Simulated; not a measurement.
**MgBr$_{2}$: single-point calculation**

- system: MgBr$_{2}$ (3 atoms in the cell)
- method: DFT LDA, scalar-relativistic, plane waves, PAW, no spin polarisation

The structure derives from an entry of the Crystallography Open Database. Figures and captions count atoms from 1; the log counts them from 0 in places.

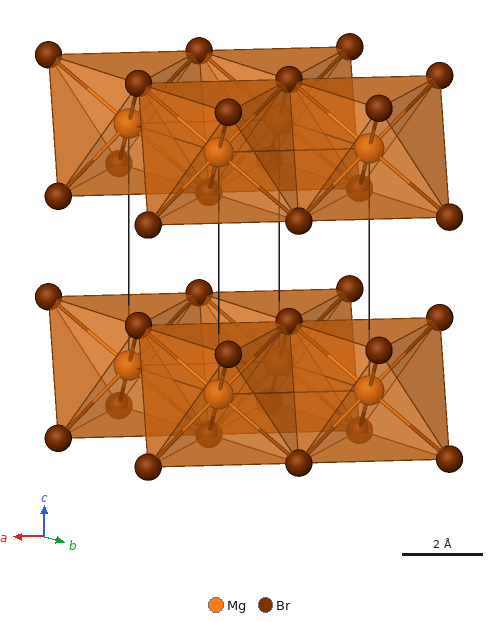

**Figure 1.** The structure (polyhedral view of the cell of the calculation, seen at an oblique angle; polyhedra are completed across the faces of the cell).

## Results in brief

```tsv
quantity	value
outcome	converged
space group (tolerance 0.01 Å)	P-3m1 (164)
electrons treated	24
free energy	−7293.7979 eV
Fermi energy	4.580 eV
gap on the k-point mesh	3.93 eV
pressure	−2.63 GPa
largest force (length of the vector)	0.493 eV/Å
hardware	1 thread of Arm Neoverse N1, 98 GiB of memory available, shared host
wall time	30 s
peak memory	0.33 GiB
```

## Input
```yaml
crystal:
  lattice:
    - [3.81, 0.0, 0.0]
    - [-1.905, 3.2995567884, 0.0]
    - [0.0, 0.0, 6.26]
  atoms:
    - { symbol: Mg, position: [0.0, 0.0, 0.0] }
    - { symbol: Br, position: [0.3333333333, 0.6666666667, 0.25] }
    - { symbol: Br, position: [0.6666666667, 0.3333333333, 0.75] }
basis:
  ecutwfc: 420
  fft_grid_basis: typed
kpoints:
  mp_grid: { grid: [9, 9, 6] }
hamiltonian:
  xc: lda
  pseudopotentials: { kind: paw }
scf:
  occupations: { method: gaussian, width: 0.05 }
output:
  forces: true
  stress: true
  eigenvalues: true
  bader: true
  write_density: true
  volumetric_format: npy
```

Run as:
```bash
dft run input.yaml --threads 1 --pin off --max-ram 2560MiB --backend cpu --events-out ev --progress --plain --runs-dir out
```

## Output
```
Engine: dft, aarch64-unknown-linux-gnu
Pseudopotentials: kind: paw
Pseudopotential: Mg, paw, valence charge 10, recommended cutoff 420 eV (normal), Mg.paw
Pseudopotential: Br, paw, valence charge 7, recommended cutoff 420 eV (normal), Br.paw
Functional definition: SPW92
  exchange = slater_x
  correlation = pw_c
Crystal: 3 atoms, lattice volume = 78.696 Å³
Basis set: ecut = 420 eV, 1521 PW (Γ)
Bands: 16, of which v1, the nominal top of the filled ones, is band 12 counted from 1 (11 counted from 0)
Symmetry: 12 space group operations
Space group: P-3m1 (ITA 164), of the structure as read, at distance tolerance 4.3e-5 Å
k-points: 62 of 486
Non-local potential: Mg, projectors of the file, l = 0: 3, l = 1: 2, l = 2: 1
Non-local potential: Br, projectors of the file, l = 0: 2, l = 1: 2, l = 2: 2
PAW form: soft (Blöchl's): semilocal exchange-correlation on the pseudo side does not see the compensation charge
PAW frozen core: Mg, regenerated for the run's functional, and the local potential with it (the file was generated under x = pbe(κ = 0.804, μ = 0.2195149727645171), c = pbe(β = 0.06672455060314922))
PAW frozen core: Br, regenerated for the run's functional, and the local potential with it (the file was generated under x = pbe(κ = 0.804, μ = 0.2195149727645171), c = pbe(β = 0.06672455060314922))
PAW one-centre angular grid: Mg, 110 points (default); XC on 64 Gauss nodes
PAW one-centre angular grid: Br, 110 points (default); XC on 64 Gauss nodes
Initial density: superposition of atomic densities (neutral atoms: chi_scale 0, normalization atom), corrected by the library's trained network
Initial wavefunctions: pseudopotential atomic-orbital guess
Functional: x = slater, c = lda
SCF iter   1: F=—  HF=-7293.803177 eV  |F-HF|=—  |Δ(HF+E_count)|=         —  Δρ=4.87e-3  dr2=8.67e-3  ethr=1.77e-3  ⟨swp⟩=7.4  Hψ=5748  notcnv=0
preconditioner: auto → Resta (q_TF=auto, 2.238 Å⁻¹)  ε∞=3.1  [insulator: Δε(μ)=3.921 eV  Ē_g=11.625 eV  σ=0.050 eV  W_gap=1.00  n_scr=22 (ndim 8)  ℏωp=16.7 eV  f_vac=0.025  D(μ)=0.00/eV (n_scr^D=0)  ε∞_Penn≈3.1]
SCF iter   2: F=—  HF=-7293.798593 eV  |F-HF|=—  |Δ(HF+E_count)|=   4.58e-3  Δρ=2.35e-3  dr2=2.73e-3  ethr=3.61e-5  ⟨swp⟩=2.0  Hψ=2425  notcnv=0
SCF iter   3: F=—  HF=-7293.797903 eV  |F-HF|=—  |Δ(HF+E_count)|=   6.90e-4  Δρ=4.94e-4  dr2=1.62e-4  ethr=1.14e-5  ⟨swp⟩=2.1  Hψ=1185  notcnv=0
SCF iter   4: F=—  HF=-7293.797897 eV  |F-HF|=—  |Δ(HF+E_count)|=   6.28e-6  Δρ=7.21e-5  dr2=3.86e-6  ethr=6.75e-7  ⟨swp⟩=2.2  Hψ=1516  notcnv=0
SCF iter   5: F=—  HF=-7293.797901 eV  |F-HF|=—  |Δ(HF+E_count)|=   4.66e-6  Δρ=1.73e-5  dr2=4.17e-7  ethr=1.61e-8  ⟨swp⟩=2.5  Hψ=1493  notcnv=0
SCF iter   6: F=-7293.797901 eV  HF=-7293.797901 eV  |F-HF|=6.73e-9  |Δ(HF+E_count)|=   2.09e-7  Δρ=3.57e-6  dr2=1.34e-8  ethr=4.17e-10  ⟨swp⟩=6.2  Hψ=4819  notcnv=0
SCF 1 converged in 6 iterations: F = -7293.797901 eV  dr2 = 1.34e-8
  greatest PAW one-centre occupation: 1.000 electrons in one spin orbital (limit 2), on the Mg atom at site 0 (counted from 0), in its partial waves of l = 0
```

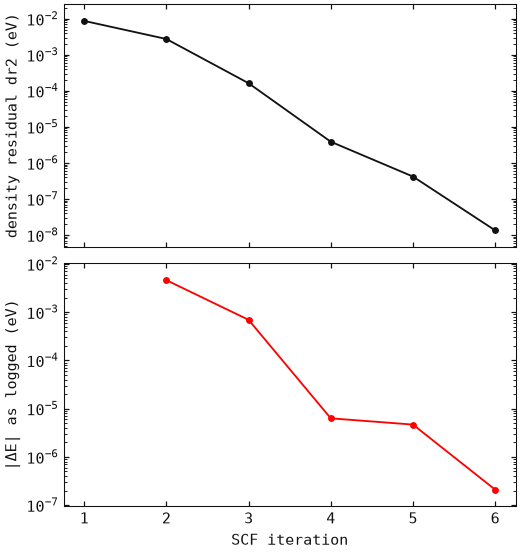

**Figure 2.** Convergence of the self-consistent field: density residual dr2 and size of the energy change against the SCF iteration. The residual falls at every step.

```
SCF converged after 6 iterations
Free energy (F): -7293.797901 eV
Harris-Foulkes:  -7293.797901 eV  (|F-HF|=6.73e-9)
Internal energy: -7293.797901 eV  (E = F + TS)
E sigma→0 (E₀):  -7293.797901 eV
Fermi energy:    4.580017 eV
--- Per-component energies (eV) ---
  E_band       = -403.465130
  E_kinetic    = 344.473460
  E_local      = -2333.412385  (includes V_loc(G=0)·N_el)
  E_nonlocal   = 239.802037
  E_hartree    = 823.854922
  E_xc         = -551.857807
  E_vxc        = -247.928831  (∫ρ·V_xc dr)
  E_paw        = -4593.249354  (= ΣΔE_a)
  E_vpaw       = -54.109338  (= ΣTr[D̂ρ^β])
  E_aug_tail   = -0.000005  (compensation charges beyond the density's cutoff)
  E_ewald      = -1223.972271
  E_core_change = 0.563502  (= ΣΔE_core)
  E_smearing   = -0.000000  (= −TS)
  E_closure    = -0.000000  (closes the sum)
  Σ components = -7293.797901   (vs F -7293.797901, Δ=0.00e0)
--- Forces (eV/Å), atoms counted from 1 ---
  atom   1  Mg    -0.00000000     0.00000000     0.00000000
  atom   2  Br    -0.00000000     0.00000000    -0.49261762
  atom   3  Br     0.00000000    -0.00000000     0.49261762
  max |Σ_I F_I| component: 1.11e-16 eV/Å
--- Stress (GPa, compression-positive) ---
       -2.285258       0.000000       0.000000
        0.000000      -2.285258       0.000000
        0.000000       0.000000      -3.327189
  P = ⅓ Tr σ = -2.6326 GPa (-26.326 kbar)
--- Band table (eV; the first three rows and the last of 62) ---
  k-point 0: bands = ["-71.0732", "-38.4999", "-38.4999", "-38.4955", "-11.2764", "-10.6322", "-0.9745", "2.1707", "2.1707", "2.5608", "2.5608", "2.6145", "6.5455", "8.3825", "11.4642", "11.4642"]
  k-point 1: bands = ["-71.0732", "-38.4999", "-38.4999", "-38.4955", "-11.2437", "-10.6741", "-0.8213", "2.1919", "2.1919", "2.2637", "2.5383", "2.5383", "6.8839", "8.3998", "11.4033", "11.4033"]
  k-point 2: bands = ["-71.0732", "-38.4999", "-38.4999", "-38.4955", "-11.1584", "-10.7777", "-0.4140", "1.5393", "2.2458", "2.2458", "2.4819", "2.4819", "7.5455", "8.4004", "11.3031", "11.3031"]
  k-point 61: bands = ["-71.0731", "-38.5021", "-38.5021", "-38.4949", "-10.4802", "-10.4802", "-0.2800", "-0.1315", "-0.1315", "0.4397", "2.0739", "2.0739", "8.9064", "9.5646", "9.5646", "11.7571"]
--- Bader charges: 3 sites ---
  site symbol  charge [e]  shift [e]
     0     Mg      1.6391     0.0005
     1     Br     -0.8195     0.0002
     2     Br     -0.8195     0.0002
  estimated error of the sums over rays = 3.4e-4 e
```

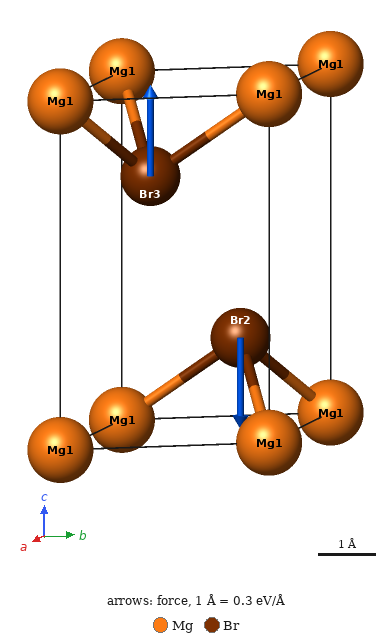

**Figure 3.** Forces on the atoms as blue arrows (ball-and-stick view of the cell of the calculation, seen slightly off an axis; atoms are numbered from 1 in the order of the input). The largest act on Br2, Br3 (0.49 eV/Å). The geometry is not a stationary point of this energy.
